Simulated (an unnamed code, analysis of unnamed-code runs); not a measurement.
**V_Cl (0) in a 96-atom cell of AlClO (Pmmn)**

One charge state (0) of a vacancy in AlClO (Pmmn), run in a cell of 96 host atoms with 1 Cl taken out.

Program: the unnamed code. Level of theory: plane-wave PAW DFT, PBEsol; relaxation and single points of a defect supercell. Results are calculated unless marked as measured.

## Step 1: Set-up

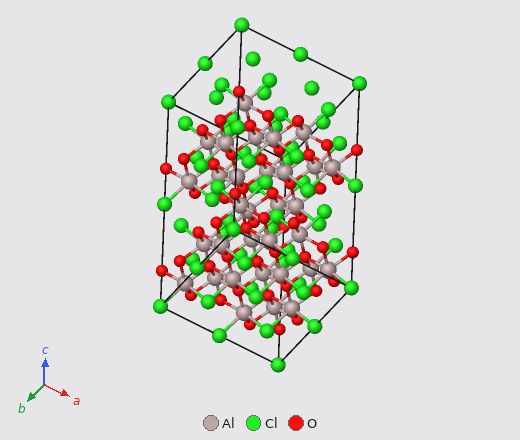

The starting structure, seen from a free direction (aluminium light grey, chlorine green, oxygen red). Bonds to atoms that aren't drawn are left out. Some periodic images of atoms are drawn too.

The cell holds 95 atoms: 32 Al, 31 Cl and 32 O. Its edges and angles: a = 9.610 Å, b = 9.610 Å, c = 16.575 Å, α = 90.0°, β = 90.0°, γ = 81.6°. It derives from AlClO (space group Pmmn). Nearest the centre at fractional (0.500, 0.500, 0.349): Al26 at 2.30 Å, Al49 at 2.30 Å, O94 at 2.89 Å, Cl30 at 3.14 Å, Cl54 at 3.14 Å, O57 at 3.20 Å, O80 at 3.20 Å, O34 at 3.20 Å.

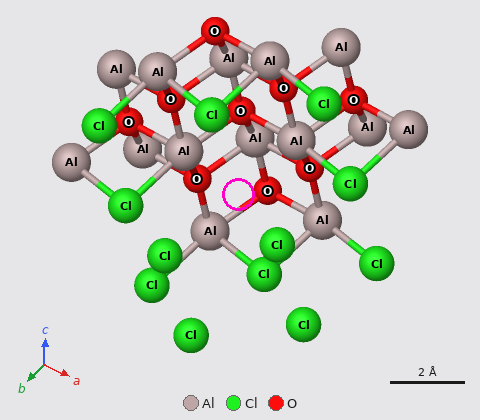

The atoms within 5 Å of the centre. A ring marks the centre wherever it is empty. Bonds to atoms that aren't drawn are left out.

Screening for the image-charge correction: ε∞ = (3.43, 2.94, 3.12), ε0 = (9.45, 5.08, 4.65), computed on the host (DFPT, PBEsol, on the LDA cell), and a cell off the functional's own equilibrium shifts the ionic part.

The cell's shortest repeat is 9.6 Å.

The total moment is held at 1 μB.

## Step 2: Geometry, PBEsol

Each atom starts 0.08 Å or so off its site in a random direction: a symmetric start keeps its symmetry, and would miss off-centre moves and Jahn–Teller distortions. Forces are taken at the zone centre alone. The electron count is odd, so at least one spin is unpaired; this run locks the moment at 1 μB.

File q0_M1.relax_smeared/input.yaml:

```yaml
crystal:
  lattice:
    - [3.13885122, 3.63786706, 0.0]
    - [-3.13885122, 3.63786706, 0.0]
    - [0.0, 0.0, 8.28747699]
  atoms:
    - { symbol: Al, position: [0.25, 0.75, 0.90070797] }
    - { symbol: Al, position: [0.75, 0.25, 0.90070797] }
    - { symbol: Al, position: [0.25, 0.25, 0.09929203] }
    - { symbol: Al, position: [0.75, 0.75, 0.09929203] }
    - { symbol: Cl, position: [0.0, 0.0, 0.69836152] }
    - { symbol: Cl, position: [0.5, 0.5, 0.69836152] }
    - { symbol: Cl, position: [0.0, 0.5, 0.30163848] }
    - { symbol: Cl, position: [0.5, 0.0, 0.30163848] }
    - { symbol: O, position: [0.0, 0.5, 0.95323127] }
    - { symbol: O, position: [0.5, 0.0, 0.95323127] }
    - { symbol: O, position: [0.0, 0.0, 0.04676873] }
    - { symbol: O, position: [0.5, 0.5, 0.04676873] }
  supercell: [2, 2, 2]
  defects: [{ vacancy: 76 }]
basis:
  ecutwfc: 420
  xc_grid: 2
hamiltonian:
  xc: pbesol
kpoints:
  mp_grid: { grid: [1, 1, 1] }
magnetization:
  spin_polarized: true
  initial_magnetization: 1
  spin_locking: { lock_magnetization: hard }
scf:
  occupations: { method: fermi_dirac, width: 0.01 }
  max_iter: 80
output:
  forces: true
  charged_corrections: { epsilon: [3.43, 2.94, 3.12], static_epsilon: [9.45, 5.08, 4.65] }
relax:
  f_tol: 0.01
  max_steps: 80
  random_displacement: { amplitude: 0.08, seed: 7 }
checkpoint:
  write: "../q0_M1.relax_smeared.run"
  compress: false
  write_wavefunctions: true
  write_every: 100000
```

Run with:

```console
$ dft run input.yaml --threads 4 --pin off --max-ram 7536MiB --backend cpu --events-out ev --progress --plain --runs-dir out
```

Numbers of over 12 decimals in the logs are rounded to 6 here.

What it wrote:

```text
[... repeated set-up lines and file paths are left out, and long positions are rounded to six places ...]
Engine: dft, x86_64-unknown-linux-gnu
Pseudopotentials: kind: paw
Pseudopotential: Al, paw, valence charge 3, recommended cutoff 420 eV (normal), Al.paw
Pseudopotential: Cl, paw, valence charge 7, recommended cutoff 420 eV (normal), Cl.paw
Pseudopotential: O, paw, valence charge 6, recommended cutoff 420 eV (normal), O.paw
Functional definition: PBEsol
  exchange = pbesol_x
  correlation = pbesol_c
Crystal: 95 atoms, lattice volume = 1514.119 Å³
Basis set: ecut = 420 eV, 29527 PW (Γ), exchange–correlation on 144×144×240 points (8 copies of the dense FFT grid, shifted against one another)
Bands: 348, of which v1, the nominal top of the filled ones, is band 253 counted from 1 (252 counted from 0)
Symmetry: 1 space group operations
k-points: 1
Non-local potential: Al, projectors of the file, l = 0: 2, l = 1: 2, l = 2: 1
Non-local potential: Cl, projectors of the file, l = 0: 2, l = 1: 2, l = 2: 2
Non-local potential: O, projectors of the file, l = 0: 2, l = 1: 2, l = 2: 1
PAW form: soft (Blöchl's): semilocal exchange-correlation on the pseudo side does not see the compensation charge
PAW frozen core: Al, regenerated for the run's functional, and the local potential with it (the file was generated under x = pbe(κ = 0.804, μ = 0.219515), c = pbe(β = 0.066725))
PAW frozen core: Cl, regenerated for the run's functional, and the local potential with it (the file was generated under x = pbe(κ = 0.804, μ = 0.219515), c = pbe(β = 0.066725))
PAW frozen core: O, regenerated for the run's functional, and the local potential with it (the file was generated under x = pbe(κ = 0.804, μ = 0.219515), c = pbe(β = 0.066725))
PAW one-centre angular grid: Al, 110 points (default); XC on 64 Gauss nodes
PAW one-centre angular grid: Cl, 110 points (default); XC on 64 Gauss nodes
PAW one-centre angular grid: O, 110 points (default); XC on 64 Gauss nodes
Starting moments: Σ|m| = 1 μB on 95 of 95 sites
Initial wavefunctions: pseudopotential atomic-orbital guess
Functional: x = pbesol(κ = 0.804, μ = 0.123457), c = pbesol(β = 0.046)
SCF iter   1: F=—  HF=-67789.052138 eV  |F-HF|=—  |Δ(HF+E_count)|=         —  Δρ=3.79e-2 (↑3.75e-2 ↓3.79e-2)  dr2=1.14e2  dr2_m=9.51e-2  M=1.000 μB ∫|m|=1.020 μB  β_m=0.30  ethr=3.10e-3  ⟨swp⟩=8.0  Hψ=3778  notcnv=0  defer=66
preconditioner: auto → Resta (q_TF=auto, 2.272 Å⁻¹)  ε∞=3.3  [insulator: Δε(μ)=2.053 eV  Ē_g=13.335 eV  σ=0.010 eV  W_gap=1.00  n_scr=294 (ndim 8)  ℏωp=20.0 eV  f_vac=0.085  D(μ)=0.00/eV (n_scr^D=0)  ε∞_Penn≈3.3]
spin=Collinear: Resta preconditioning applied to the charge; magnetization (m = ρ↑ − ρ↓) channel mixes plain (no charge-response kernel on spin).
SCF iter   2: F=—  HF=-67764.902620 eV  |F-HF|=—  |Δ(HF+E_count)|=    2.41e1  Δρ=1.75e-2 (↑1.72e-2 ↓1.75e-2)  dr2=2.63e1  dr2_m=5.00e-2  M=1.000 μB ∫|m|=1.021 μB  β_m=0.41  ethr=3.10e-3  ⟨swp⟩=3.0  Hψ=1332  notcnv=0  defer=176
SCF iter   3: F=—  HF=-67758.230517 eV  |F-HF|=—  |Δ(HF+E_count)|=    6.67e0  Δρ=8.26e-3 (↑8.26e-3 ↓8.25e-3)  dr2=2.89e0  dr2_m=9.92e-3  M=1.000 μB ∫|m|=1.043 μB  β_m=0.63  ethr=3.10e-3  ⟨swp⟩=3.0  Hψ=1185  notcnv=0  defer=176
SCF iter   4: F=—  HF=-67757.569915 eV  |F-HF|=—  |Δ(HF+E_count)|=   6.61e-1  Δρ=1.36e-3 (↑1.32e-3 ↓1.36e-3)  dr2=7.68e-2  dr2_m=1.67e-4  M=1.000 μB ∫|m|=1.043 μB  β_m=0.71  ethr=5.71e-4  ⟨swp⟩=4.0  Hψ=930  notcnv=0  defer=176
SCF iter   5: F=—  HF=-67757.592592 eV  |F-HF|=—  |Δ(HF+E_count)|=   2.27e-2  Δρ=4.14e-4 (↑4.03e-4 ↓4.14e-4)  dr2=7.95e-3  dr2_m=2.56e-5  M=1.000 μB ∫|m|=1.040 μB  β_m=0.75  ethr=1.52e-5  ⟨swp⟩=3.0  Hψ=1312  notcnv=0  defer=183
SCF iter   6: F=—  HF=-67757.598181 eV  |F-HF|=—  |Δ(HF+E_count)|=   5.59e-3  Δρ=2.39e-4 (↑2.39e-4 ↓2.38e-4)  dr2=2.74e-3  dr2_m=5.16e-6  M=1.000 μB ∫|m|=1.037 μB  β_m=0.71  ethr=1.58e-6  ⟨swp⟩=3.0  Hψ=1029  notcnv=0  defer=183
SCF iter   7: F=—  HF=-67757.598987 eV  |F-HF|=—  |Δ(HF+E_count)|=   8.07e-4  Δρ=5.35e-5 (↑5.32e-5 ↓5.35e-5)  dr2=2.41e-4  dr2_m=3.16e-7  M=1.000 μB ∫|m|=1.036 μB  β_m=0.75  ethr=5.42e-7  ⟨swp⟩=2.5  Hψ=1020  notcnv=0  defer=183
SCF iter   8: F=—  HF=-67757.600635 eV  |F-HF|=—  |Δ(HF+E_count)|=   1.65e-3  Δρ=2.11e-5 (↑2.11e-5 ↓2.06e-5)  dr2=3.25e-5  dr2_m=3.25e-8  M=1.000 μB ∫|m|=1.036 μB  β_m=0.79  ethr=4.77e-8  ⟨swp⟩=2.5  Hψ=994  notcnv=0  defer=183
SCF iter   9: F=—  HF=-67757.600676 eV  |F-HF|=—  |Δ(HF+E_count)|=   4.12e-5  Δρ=1.43e-5 (↑1.42e-5 ↓1.43e-5)  dr2=1.00e-5  dr2_m=5.45e-9  M=1.000 μB ∫|m|=1.036 μB  β_m=0.69  ethr=6.43e-9  ⟨swp⟩=2.5  Hψ=1018  notcnv=0  defer=183
SCF iter  10: F=-67757.600678 eV  HF=-67757.600677 eV  |F-HF|=7.05e-7  |Δ(HF+E_count)|=   1.45e-6  Δρ=3.32e-6 (↑3.32e-6 ↓3.26e-6)  dr2=6.75e-7  dr2_m=2.48e-9  M=1.000 μB ∫|m|=1.036 μB  ethr=4.95e-10  ⟨swp⟩=3.0  Hψ=2223  notcnv=0
SCF 1 converged in 10 iterations: F = -67757.600678 eV  dr2 = 6.75e-7
  greatest PAW one-centre occupation: 0.909 electrons in one spin orbital (limit 2), on the Cl atom at site 29 (counted from 0), in its partial waves of l = 0
relax step   1: F+E_penalty+E_count = -67757.60067818 eV  Δ(F+E_penalty+E_count) = +0.000e0 eV  max|allowed force component| = 3.281e0 eV/Å  Δτ_max = 0.0000 Å  (10 SCF iters, dr2 threshold 2.50e-6 eV, accepted)
[... the SCF cycles and remarks between the steps are left out from here to the last step ...]
relax step   2: F+E_penalty+E_count = -67760.88585325 eV  Δ(F+E_penalty+E_count) = -3.285e0 eV  max|allowed force component| = 2.013e0 eV/Å  Δτ_max = 0.1389 Å  (6 SCF iters, dr2 threshold 1.00e-4 eV, accepted)
relax step   3: F+E_penalty+E_count = -67762.02422376 eV  Δ(F+E_penalty+E_count) = -1.138e0 eV  max|allowed force component| = 5.499e-1 eV/Å  Δτ_max = 0.2000 Å  (6 SCF iters, dr2 threshold 1.00e-4 eV, accepted)
relax step   4: F+E_penalty+E_count = -67762.15653801 eV  Δ(F+E_penalty+E_count) = -1.323e-1 eV  max|allowed force component| = 4.235e-2 eV/Å  Δτ_max = 0.1179 Å  (6 SCF iters, dr2 threshold 2.26e-5 eV, accepted)
relax step   5: F+E_penalty+E_count = -67762.16026687 eV  Δ(F+E_penalty+E_count) = -3.729e-3 eV  max|allowed force component| = 8.178e-3 eV/Å  Δτ_max = 0.0197 Å  (8 SCF iters, dr2 threshold 1.12e-7 eV, accepted)
relax step   6: F+E_penalty+E_count = -67762.16026688 eV  Δ(F+E_penalty+E_count) = -1.534e-8 eV  max|allowed force component| = 8.185e-3 eV/Å  Δτ_max = 0.0000 Å  (2 SCF iters, accepted)
relax step   7: F+E_penalty+E_count = -67762.16182496 eV  Δ(F+E_penalty+E_count) = -1.558e-3 eV  max|allowed force component| = 1.122e-2 eV/Å  Δτ_max = 0.0240 Å  (8 SCF iters, accepted)
relax step   8: F+E_penalty+E_count = -67762.16218944 eV  Δ(F+E_penalty+E_count) = -3.645e-4 eV  max|allowed force component| = 5.783e-3 eV/Å  Δτ_max = 0.0138 Å  (7 SCF iters, dr2 threshold 1.26e-7 eV, accepted)
iter 1 solved again at ethr=9.30e-12 eV; its pass at ethr=3.10e-3 eV (dr2=4.70e-8 eV) is discarded
SCF iter   1: F=—  HF=-67762.162189 eV  |F-HF|=—  |Δ(HF+E_count)|=         —  Δρ=8.08e-7 (↑7.89e-7 ↓8.08e-7)  dr2=4.67e-8  dr2_m=6.62e-11  M=1.000 μB ∫|m|=1.034 μB  β_m=0.30  ethr=9.30e-12  ⟨swp⟩=1.0  Hψ=1938  notcnv=0  defer=173
SCF iter   2: F=-67762.162189 eV  HF=-67762.162189 eV  |F-HF|=3.58e-8  |Δ(HF+E_count)|=   1.88e-8  Δρ=5.05e-7 (↑5.02e-7 ↓5.05e-7)  dr2=2.21e-8  dr2_m=3.56e-11  M=1.000 μB ∫|m|=1.034 μB  ethr=9.25e-12  ⟨swp⟩=3.0  Hψ=1279  notcnv=0
SCF 9 converged in 2 iterations: F = -67762.162189 eV  dr2 = 2.21e-8
relax step   9: F+E_penalty+E_count = -67762.16218945 eV  Δ(F+E_penalty+E_count) = -1.375e-8 eV  max|allowed force component| = 5.773e-3 eV/Å  Δτ_max = 0.0000 Å  (2 SCF iters, accepted)
NSCF: frozen V_eff on 1 k-points
the band table was solved once a step of the walk had ended and its energy, with any forces and stress, was formed, with the checks that follow a solve (3441 applications of the Hamiltonian). They found nothing against the state; [...]
SCF converged after 2 iterations
Magnetization: 1.0000 μB (253.0000 up, 252.0000 down)
Absolute magnetization: 1.0380 μB (∫|ρ↑−ρ↓|, with the PAW one-centre terms)
Spin contamination: 0.0018 ħ² per cell (⟨S²⟩ above its minimum at these occupations)
Per-site moments (μB) at R_I (Å): [(0.000261121, 0.771134), (0.000260867, 0.771150), (1.2530031620602325e-5, 0.771336), [... 92 left out ...]
Free energy (F): -67762.162189 eV
Harris-Foulkes:  -67762.162189 eV  (|F-HF|=3.58e-8)
Internal energy: -67762.162189 eV  (E = F + TS)
E sigma→0 (E₀):  -67762.162189 eV
Fermi energy:    6.726508 (↑ 7.366080, ↓ 5.190220) eV
--- Per-component energies (eV) ---
  E_band       = -1437.393848
  E_kinetic    = 11540.373060
  E_local      = -32283.604338  (includes V_loc(G=0)·N_el)
  E_nonlocal   = 2731.435327
  E_hartree    = 12767.778335
  E_xc         = -6939.734777
  E_vxc        = -7772.516727  (∫ρ·V_xc dr)
  E_paw        = -39334.069258  (= ΣΔE_a)
  E_vpaw       = -1188.721567  (= ΣTr[D̂ρ^β])
  E_aug_tail   = 0.082537  (compensation charges beyond the density's cutoff)
  E_ewald      = -16248.596133
  E_core_change = 4.173057  (= ΣΔE_core)
  E_smearing   = -0.000000  (= −TS)
  E_closure    = 0.000000  (closes the sum)
  Σ components = -67762.162189   (vs F -67762.162189, Δ=0.00e0)
--- Forces (eV/Å), atoms counted from 1 ---
  atom   1  Al     0.00181224    -0.00250417     0.00040161
  atom   2  Al    -0.00017212    -0.00019927     0.00243908
  [... 3 atoms left out ...]
  atom   6  Cl    -0.00202264    -0.00057853    -0.00258061
  [... 19 atoms left out ...]
  atom  26  Al    -0.00133933    -0.00023564     0.00169848
  [... 3 atoms left out ...]
  atom  30  Cl    -0.00115488     0.00003965    -0.00063451
  [... 3 atoms left out ...]
  atom  34  O      0.00045812     0.00189965    -0.00151317
  [... 14 atoms left out ...]
  atom  49  Al     0.00330447     0.00156066     0.00259628
  [... 4 atoms left out ...]
  atom  54  Cl     0.00115248     0.00005548    -0.00068042
  [... 2 atoms left out ...]
  atom  57  O      0.00078824     0.00180584    -0.00289656
  [... 22 atoms left out ...]
  atom  80  O      0.00030643    -0.00288273    -0.00294690
  atom  81  O     -0.00177475    -0.00132942    -0.00171905
  [... 12 atoms left out ...]
  atom  94  O      0.00119294    -0.00033327     0.00300110
  [... 1 atom left out ...]
  max |Σ_I F_I| component: 4.99e-5 eV/Å
--- Band table (eV) ---
  k-point 0 ↑: bands = ["-16.0408", "-16.0352", "-15.3072", "-15.2970", [... 340 left out ...] "13.2205", "13.2240", "13.2392", "13.3201"]
  k-point 0 ↓: bands = ["-16.0407", "-16.0224", "-15.3018", "-15.2958", [... 340 left out ...] "13.2292", "13.2398", "13.2621", "13.3231"]
--- Relaxed structure (9 steps of the walk, 9 accepted, 0 SCFs on fresh bases) ---
  F+E_penalty+E_count = -67762.16218945 eV   max|allowed force component| = 5.773e-3 eV/Å
  atoms:
    - { symbol: Al, position: [0.125203, 0.374101, 0.450322] }
    - { symbol: Al, position: [0.375018, 0.124244, 0.450294] }
    [... 3 atoms left out ...]
    - { symbol: Cl, position: [0.253245, 0.252265, 0.348951] }
    [... 19 atoms left out ...]
    - { symbol: Al, position: [0.380869, 0.618648, 0.452281] }
    [... 3 atoms left out ...]
    - { symbol: Cl, position: [0.259931, 0.739581, 0.348342] }
    [... 3 atoms left out ...]
    - { symbol: O, position: [0.251581, 0.496921, 0.477822] }
    [... 14 atoms left out ...]
    - { symbol: Al, position: [0.619597, 0.379924, 0.452264] }
    [... 4 atoms left out ...]
    - { symbol: Cl, position: [0.740562, 0.258965, 0.348347] }
    [... 2 atoms left out ...]
    - { symbol: O, position: [0.497885, 0.250619, 0.477806] }
    [... 22 atoms left out ...]
    - { symbol: O, position: [0.502593, 0.747964, 0.477800] }
    - { symbol: O, position: [0.748921, 0.501625, 0.477802] }
    [... 12 atoms left out ...]
    - { symbol: O, position: [0.500235, 0.499302, 0.529409] }
    [... 1 atom left out ...]
```

Wall time 82 s (4 threads of Intel Xeon 6975P-C (Granite Rapids), shared host); peak memory 3.1 GiB.

Step by step:

| step | energy less that of the first step (eV) | largest force component (eV/Å) |
| --- | --- | --- |
| 1 | 0.0000 | 3.2814 |
| 2 | -3.2852 | 2.0128 |
| 3 | -4.4235 | 0.5499 |
| 4 | -4.5559 | 0.0423 |
| 5 | -4.5596 | 0.0082 |
| 6 | -4.5596 | 0.0082 |
| 7 | -4.5611 | 0.0112 |
| 8 | -4.5615 | 0.0058 |
| 9 | -4.5615 | 0.0058 |

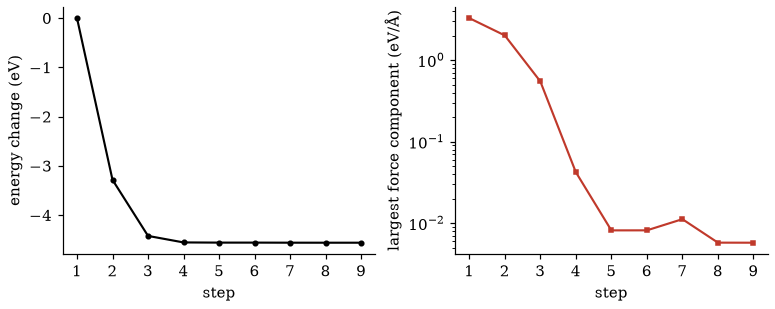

Energy and largest force along the relaxation.

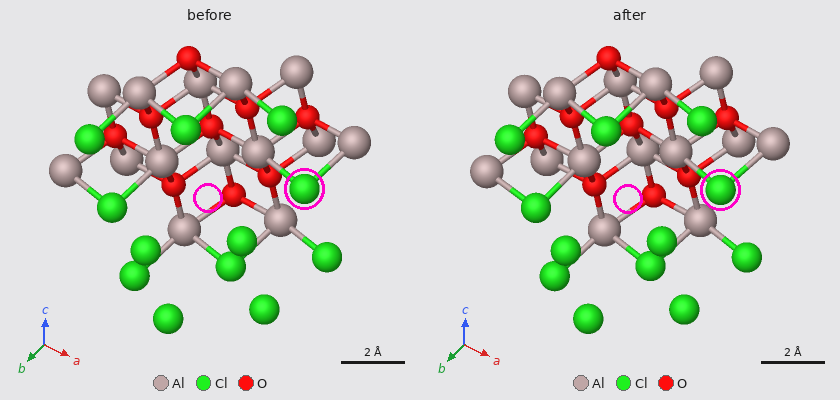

Before and after: the atoms that start within 5 Å of the centre. Cl54, which moves most, is ringed if it is among them. A ring with no atom in it marks the empty centre. Bonds to atoms that aren't drawn are left out.

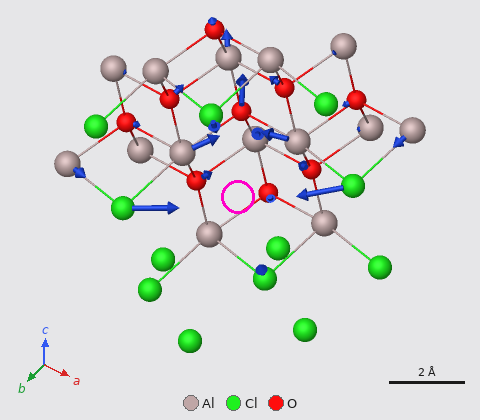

Displacements in the relaxation from the typed sites near the centre, exaggerated, the mean shift taken out; the longest in the cell stands for 0.12 Å. A ring marks the centre wherever it is empty. Bonds to atoms that aren't drawn are left out.

The atoms that moved most (Å, from the sites as typed, ahead of the random displacement, the mean shift of all atoms taken out):

| atom | dx | dy | dz | length |
| --- | --- | --- | --- | --- |
| Cl54 | -0.122 | 0.001 | -0.013 | 0.122 |
| Cl30 | 0.122 | 0.001 | -0.013 | 0.122 |
| O94 | 0.000 | 0.001 | 0.100 | 0.100 |
| Al49 | -0.071 | 0.001 | 0.032 | 0.078 |
| Al26 | 0.071 | 0.001 | 0.032 | 0.078 |
| Al86 | 0.000 | 0.027 | 0.037 | 0.046 |
| Al16 | 0.000 | -0.026 | 0.038 | 0.046 |
| Cl6 | 0.000 | 0.044 | -0.003 | 0.044 |

The largest force component ends at 0.0058 eV/Å, within the tolerance of 0.01 eV/Å. The energy fell by 4.56 eV, counted from the randomly displaced start.

Neighbours of the ideal centre at the end:

| atom | distance (Å) |
| --- | --- |
| Al26 | 2.269 |
| Al49 | 2.277 |
| O94 | 2.987 |
| Cl30 | 3.011 |
| Cl54 | 3.023 |
| O80 | 3.200 |
| O34 | 3.204 |
| O81 | 3.206 |
| O57 | 3.210 |

(Part 1 of 2 ends here.)

[Logs are printed without paths, hosts, clocks, repeated set-up lines and the standing remarks that a program may print on its own settings, such as how far it seeks lower states.]

[Hosts, paths, dates, database ids (printed as entryN), source tags and the programs' standing remarks are cut or masked in the printed files.]

[A defect's name tells the site on which it was built; relaxed atoms can leave that site.]

[For some hosts the program warned that the k-mesh of the response run may be too coarse for force constants and the static dielectric constant; such warnings are not shown here.]
